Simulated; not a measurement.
# In_C in C (Fd-3m), charge 0, part 2 of 2

One charge state (0) of a substitutional impurity in C (Fd-3m), run in a cell of 128 host atoms with 1 C taken out and 1 In put in.

Plane-wave PAW DFT, PBEsol; relaxation and single points of a defect supercell.

So far: Set-up; Relaxing the atoms, PBEsol.

## Step 2: Relaxing the atoms, PBEsol (continued)

Level of this step: plane-wave PAW DFT, PBEsol; relaxation of all atoms of a defect supercell; PAW set soft_1.

Step by step:

```tsv
step	energy less that of the first step (eV)	largest force component (eV/Å)
1	0.0000	23.9066
2	-22.2266	8.8274
3	-29.3532	1.1013
4	-29.6453	1.1875
5	-29.6754	1.2601
6	-29.7357	0.1629
7	-29.7374	0.0587
8	-29.7377	0.0223
9	-29.7378	0.0099
10	-29.7378	0.0077
11	-29.7378	0.0045
```

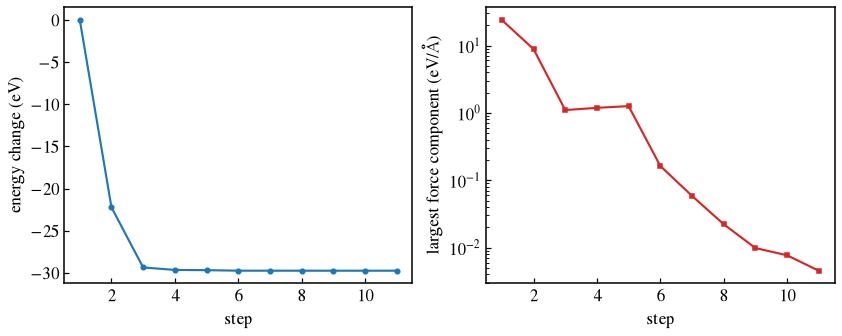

Energy and largest force along the relaxation.

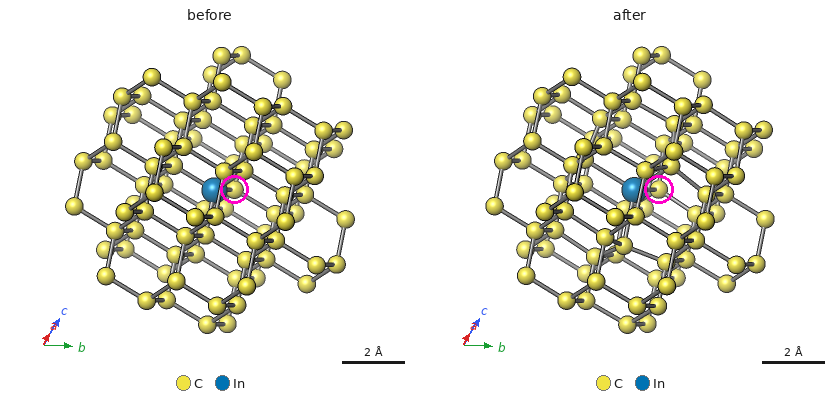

Before and after: the atoms that start within 5 Å of the centre. C54, which moves most, is ringed if it is among them.

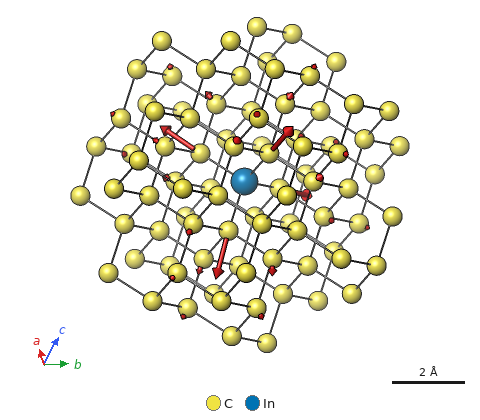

Displacements in the relaxation from the typed sites near the centre, exaggerated, the mean shift taken out; the longest in the cell stands for 0.36 Å.

The atoms that moved most (Å, from the sites as typed, ahead of the random displacement, the mean shift of all atoms taken out):

```tsv
atom	dx	dy	dz	length
C54	0.195	-0.217	-0.218	0.365
C78	-0.192	0.199	-0.224	0.356
C84	-0.192	-0.223	0.199	0.355
C86	0.205	0.205	0.205	0.355
C91	-0.028	-0.057	0.056	0.085
C79	-0.028	0.056	-0.057	0.084
C117	0.031	0.053	0.053	0.081
C87	0.047	0.053	0.031	0.077
```

The largest force component ends at 0.0045 eV/Å, within the tolerance of 0.02 eV/Å. The energy fell by 29.74 eV, counted from the randomly displaced start.

Neighbours of In85 at the end:

```tsv
atom	distance (Å)
C86	1.882
C84	1.890
C78	1.891
C54	1.923
C109	2.553
C115	2.554
C117	2.568
C61	2.573
C55	2.574
C93	2.578
C87	2.578
C83	2.587
C77	2.587
C91	2.593
C79	2.593
C53	2.598
```

## Step 3: Levels and charges at this geometry

Defect states can disperse in a cell of this size, so the energy is taken again at a 2×2×2 shifted mesh, on the relaxed structure. This run also reports how far each state near the gap is spread, and the spin density at the nuclei.

The sampling is now a 2×2×2 shifted mesh.

Input file q0_M1.point/input.yaml:

```yaml
crystal:
  checkpoint: "../q0_M1.relax.run"
  host: checkpoint
basis:
  ecutwfc: 420
  xc_grid: 2
hamiltonian:
  xc: pbesol
  pseudopotentials: { kind: paw, paw: { folder: soft_1 }, xc_functional: pbe }
kpoints:
  mp_grid: { grid: [2, 2, 2], shift: [0.5, 0.5, 0.5] }
magnetization:
  spin_polarized: true
  initial_magnetization: 1
  spin_locking: { lock_magnetization: hard }
scf:
  occupations: { method: fermi_dirac, width: 0.01 }
  max_iter: 80
output:
  forces: true
  eigenvalues: true
  charged_corrections:
    epsilon: 5.87
    static_epsilon: 5.87
    defect_position: [0.5, 0.5, 0.5]
  eigenstates: { localisation: true }
  populations: true
  efg: {}
checkpoint:
  read: "../q0_M1.relax.run"
  write: "../q0_M1.point.run"
  compress: false
  write_wavefunctions: false
  write_every: 100000
```

Started as:

```bash
$ dft run input.yaml --threads 4 --pin off --max-ram 7536MiB --backend cpu --events-out ev --progress --plain --runs-dir out
```

Numbers of over 12 decimals in the logs are rounded to 6 here.

Output:

```text
[...]
crystal.checkpoint: the structure is that of <dir>, a `relax` run, at its step 11: its result, under pbesol at a charge of 0 e; 128 atoms read, 0 with a starting moment; crystal.structure_sha256 for this input is
In: output.efg is read without spin–orbit coupling, which moves field gradients at and beside such atoms by some per cent and up to a factor of two; PAW files take it under magnetization.noncollinear and magnetization.spin_orbit
[...]
Crystal: 128 atoms, lattice volume = 718.100 Å³
Basis set: ecut = 420 eV, 14163 PW (Γ), exchange–correlation on 144×144×144 points (8 copies of the dense FFT grid, shifted against one another)
Bands: 389, of which v1, the nominal top of the filled ones, is band 261 counted from 1 (260 counted from 0)
Symmetry: 1 space group operations
[...]
k-points: 4 of 8 (time reversal used)
[...]
Stability of the state it starts from, as read at its close in the collinear treatment: not read negative (Ritz values of 1 − χ₀K, real part plus size of imaginary part, from 0.63 to 1.3, by its mixing steps under no symmetry); [...]
Starting moments: Σ|m| = 1 μB on 128 of 128 sites; this step starts from the density that it was given
[...]
iter 1 solved again at ethr=3.72e-5 eV; its pass at ethr=3.10e-3 eV (dr2=1.94e-1 eV) is discarded
[...]
SCF iter  10: F=-36837.315242 eV  HF=-36837.315242 eV  |F-HF|=5.09e-11  |Δ(HF+E_count)|=  1.96e-10  Δρ=7.58e-8 (↑6.97e-8 ↓7.58e-8)  dr2=1.04e-10  dr2_m=1.39e-11  M=1.000 μB ∫|m|=1.062 μB  ethr=1.00e-12  ⟨swp⟩=3.0  Hψ=5115  notcnv=0
SCF 1 converged in 10 iterations: F = -36837.315242 eV  dr2 = 1.04e-10
[...]
SCF converged after 10 iterations
[...]
Magnetization: 1.0000 μB (261.0000 up, 260.0000 down)
Absolute magnetization: 1.0642 μB (∫|ρ↑−ρ↓|, with the PAW one-centre terms)
[...]
Per-site moments (μB) at R_I (Å): [(-3.8116762720802324e-6, 0.634183), (0.000581018, 0.633850), (-5.075933836304754e-5, 0.633642), [... 125 left out ...]
Free energy (F): -36837.315242 eV
[...]
Internal energy: -36837.314724 eV  (E = F + TS)
E sigma→0 (E₀):  -36837.314983 eV
Entropy (-TS):   -0.000518 eV (-0.004 meV/atom)
Fermi energy:    14.743892 (↑ 16.403098, ↓ 14.743892) eV
[...]
--- Forces (eV/Å), atoms counted from 1 ---
  atom   1  C      0.03447791     0.03364092     0.03388250
  atom   2  C     -0.02928405    -0.03761388    -0.03774888
  [... 50 atoms left out ...]
  atom  53  C      0.09894211    -0.04913856    -0.05278262
  atom  54  C     -0.15631180     0.31758072     0.33648563
  atom  55  C      0.17278022    -0.14418222    -0.06884098
  [... 5 atoms left out ...]
  atom  61  C      0.18027270    -0.07392265    -0.15802062
  [... 16 atoms left out ...]
  atom  78  C     -0.42504087     0.14820653     0.13238042
  [... 5 atoms left out ...]
  atom  84  C     -0.43253781     0.10496839     0.16416566
  atom  85  In     0.40407155    -0.17086690    -0.19095953
  atom  86  C     -0.10307869    -0.07876640    -0.07246809
  [... 22 atoms left out ...]
  atom 109  C      0.09128671    -0.02767024    -0.09532293
  [... 5 atoms left out ...]
  atom 115  C      0.10419465    -0.07561667    -0.04364565
  [... 13 atoms left out ...]
  max |Σ_I F_I| component: 7.29e-6 eV/Å
--- PAW observables at the nuclei: V_zz in 10²¹ V/m², potentials from the cell's mean, atoms counted from 1 ---
  [... 104 lines on atoms farther from the defect left out ...]
  atom  53  C  V_zz =    -0.649821   η = 0.0531   by run symmetry: allowed
            electrostatic potential = -419.586873 V   contact ρ = 859.956536 e/Å³   contact ρ_s (e/Å³): all electrons -0.042414, valence -0.038815
  atom  54  C  V_zz =    -2.220849   η = 0.1143   by run symmetry: allowed
[...]
atom  55  C  V_zz =    -0.373155   η = 0.3748   by run symmetry: allowed
[...]
atom  61  C  V_zz =    -0.368464   η = 0.3895   by run symmetry: allowed
[...]
atom  78  C  V_zz =    -3.165493   η = 0.1121   by run symmetry: allowed
[...]
atom  84  C  V_zz =    -3.180958   η = 0.1098   by run symmetry: allowed
[...]
atom  85  In V_zz =   +21.731362   η = 0.7717   by run symmetry: allowed
[...]
atom  86  C  V_zz =    -4.497017   η = 0.0141   by run symmetry: allowed
[...]
atom 109  C  V_zz =    -0.459771   η = 0.1027   by run symmetry: allowed
[...]
atom 115  C  V_zz =    -0.465871   η = 0.0952   by run symmetry: allowed
[...]
--- Band table (eV; the first three rows and the last of 8) ---
[...]
[... further k-points left out ...]
--- Löwdin populations: 128 sites ---
  site symbol       q [e]    m [muB]
     0      C      3.9872    -0.0001
     1      C      3.9873     0.0010
  [... 50 atoms left out ...]
    52      C      3.9794    -0.0018
    53      C      4.2034     0.2567
    54      C      3.9815     0.0035
  [... 5 atoms left out ...]
    60      C      3.9816     0.0036
  [... 16 atoms left out ...]
    77      C      4.2501     0.1498
  [... 5 atoms left out ...]
    83      C      4.2510     0.1477
    84     In     11.9862     0.0801
    85      C      4.3109     0.0075
  [... 22 atoms left out ...]
   108      C      3.9808     0.0074
  [... 5 atoms left out ...]
   114      C      3.9807     0.0074
  [... 13 atoms left out ...]
  spilling = 0.003347 (of n_electrons = 521.000000)
```

It took 4.8 min on 4 threads of Arm Neoverse V1, shared host; peak memory 5.6 GiB.

Under PBEsol at a 2×2×2 shifted mesh the largest force component on this structure is 0.43 eV/Å, so it isn't at rest in these settings.

From eigenstates.tsv, first k-point; energies on the run's zero. The participation number counts the atoms that a state is spread over, of 128; bands count from 0.

```tsv
spin	band	energy (eV)	occupation	participation	largest share on	share
down	253	12.512	1.00	112.3	C40	0.01
down	254	12.519	1.00	112.5	C100	0.01
down	255	12.919	1.00	111.8	C86	0.02
down	256	13.374	1.00	107.6	C84	0.02
down	257	13.382	1.00	108.0	C54	0.03
down	258	14.566	1.00	8.7	C86	0.30
down	259	14.795	0.01	11.0	C84	0.19
down	260	14.956	0.00	10.8	C54	0.26
down	261	18.289	0.00	110.0	C53	0.02
down	262	18.307	0.00	112.1	C76	0.02
down	263	18.357	0.00	116.8	C43	0.02
up	255	12.911	1.00	110.8	C86	0.02
up	256	13.344	1.00	100.8	C54	0.04
up	257	13.348	1.00	102.8	C78	0.03
up	258	14.490	1.00	9.1	C86	0.29
up	259	14.596	1.00	11.9	C84	0.19
up	260	14.655	1.00	14.6	C54	0.20
up	261	18.280	0.00	109.8	C53	0.02
up	262	18.299	0.00	112.0	C76	0.02
up	263	18.346	0.00	116.9	C128	0.02
up	264	18.393	0.00	116.7	C118	0.01
up	265	18.401	0.00	116.1	C71	0.01
```

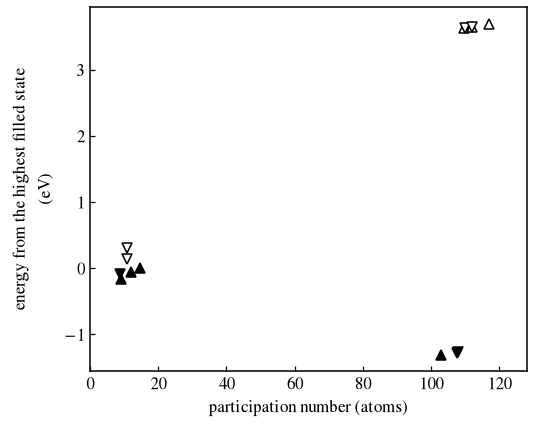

States next to the filling edge at the first k-point: energy against spread. Filled marks are occupied, open marks empty; triangles up and down are the spins.

Löwdin populations of the atoms near the centre, and their excess over far atoms of the same element, which can also hold differences between inequivalent host sites (the log counts sites from 0):

```tsv
atom	distance from the centre (Å)	electrons	excess
In85	0.02	11.986	-
C78	1.89	4.250	0.263
C86	1.90	4.311	0.324
C84	1.90	4.251	0.264
C54	1.90	4.203	0.216
C55	2.56	3.981	-0.006
C61	2.56	3.982	-0.006
C109	2.57	3.981	-0.007
```

The largest moments in the atoms' spheres: C54 0.12, C78 0.07, C84 0.07, In85 0.04, C30 0.02, C24 0.02 μB.

Contact couplings A = (2/3) μ0 ge μB gN μN ρs / (2S h), for each element's most abundant magnetic isotope:

```tsv
atom	isotope	distance from the centre (Å)	contact spin density (e/Å³)	A (MHz)
In85	115In	0.02	-1.17	-170.9
C54	13C	1.90	0.0907	15.1
C30	13C	3.91	0.0639	10.7
C24	13C	3.91	0.0638	10.6
C22	13C	3.92	0.0633	10.5
C53	13C	2.58	-0.0424	-7.1
C78	13C	1.89	0.0424	7.1
C55	13C	2.56	-0.0418	-7.0
C61	13C	2.56	-0.0417	-6.9
C84	13C	1.90	0.0415	6.9
```

From the caveats of place-levels on the PBEsol run of this state at a 2×2×2 shifted mesh, each cut to its opening words:

- charge 0 (1 μB): its alignment with the host at atomic sites is doubtful: the mean over the far sites moves by +0.0535 eV from their farther parts to their nearer, more than [...]

## Step 4: Results

| Quantity | Value |
| --- | --- |
| charge | 0 |
| total moment | 1.00 μB, locked in the input |
| energy gained in the first finished relaxation of this state as set up | 29.74 eV, from the randomly displaced start |
| largest displacement from the ideal sites | 0.36 Å |
| neighbours of In85 | C 1.88, C 1.89, C 1.89, C 1.92, C 2.55, C 2.55, C 2.57, C 2.57, C 2.57, C 2.58, C 2.58, C 2.59, C 2.59, C 2.59 Å |
| move of In85 off its site | 0.02 Å |
| states at the filling edge | highest filled above lowest empty |

In words: At charge 0 the cell relaxes by 29.74 eV from its start (a figure that depends in part on that start) in its first finished relaxation; after the last one (PBEsol) atoms stand up to 0.36 Å from the ideal sites. place-levels (PBEsol) holds charge 0 at 1 μB, and puts (+1/0) at 0.36 eV and (0/−1) at 1.40 eV above the valence top, with a gap of 4.02 eV. The energy fell by 29.738 eV from the randomly displaced start; against the sites as typed, C54 ends farthest off, by 0.36 Å, once the mean shift is taken out. Under PBEsol at a 2×2×2 shifted mesh, the highest filled level lies above the lowest empty one, over k-points or spin channels, under a smearing of 0.01 eV. Keep in mind: PBEsol makes the gap too small and tends to spread out bound carriers; spin–orbit coupling, which can matter with heavy atoms, is left out; force components of up to 0.43 eV/Å remain in a run at the final settings.

[Logs are printed without paths, hosts, clocks, repeated set-up lines and the standing remarks that a program may print on its own settings, such as how far it seeks lower states.]

[Hosts, paths, dates, database ids (printed as entryN), source tags and the programs' standing remarks are cut or masked in the printed files.]

[A defect's name tells the site on which it was built; relaxed atoms can leave that site.]

[For some hosts the program warned that the k-mesh of the response run may be too coarse for force constants and the static dielectric constant; such warnings are not shown here.]
